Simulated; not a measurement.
# WS₂: infrared and Raman lines

Tungstenite (WS₂) in the trigonal space group R3m, with a = 3.128 Å and c = 18.161 Å. Zone-centre modes computed with LDA by linear response (a plane-wave cutoff of 952 eV and 9 × 9 × 9 k-points). Each line is drawn with a width of 12 cm⁻¹, chosen for the plot; the lines are those of transverse modes, and the longitudinal ones of polar modes lie higher.

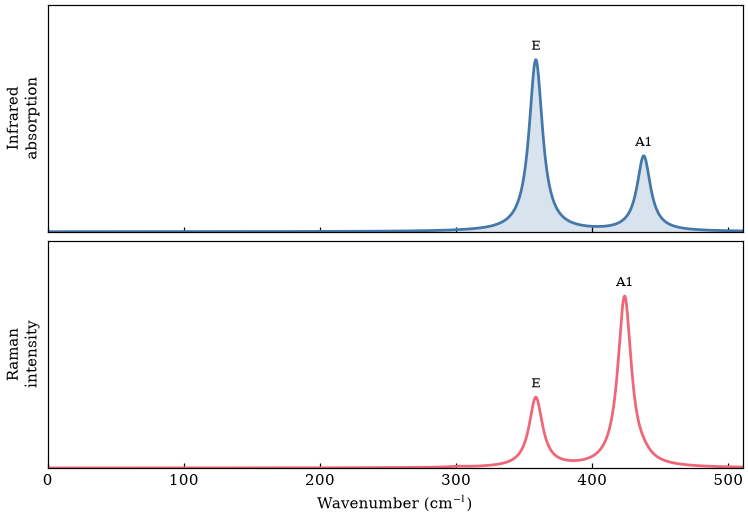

Of the 9 modes at the zone centre three are acoustic. The other 6 lie at four frequencies. In the infrared spectrum the E mode at 358.6 cm⁻¹ stands out. In the Raman spectrum the A1 mode at 423.8 cm⁻¹ stands out. The crystal lacks a centre of inversion, which lets modes appear in both spectra: 359 and 438 cm⁻¹.

```
frequency (cm⁻¹)  modes  symmetry  infrared (strongest = 100)  Raman (strongest = 100)
           301.4      2         E                           0                      0.4
           358.6      2         E                         100                       41
           423.8      1        A1                         0.1                      100
           437.8      1        A1                          44                      2.0
```

Cost of the run (DFPT phonons and Raman tensors, LDA, WS2, 3 atoms, k-mesh 9×9×9, cutoff 952.4 eV): 18 min of wall time on 4 threads of Arm Neoverse V1, shared host.
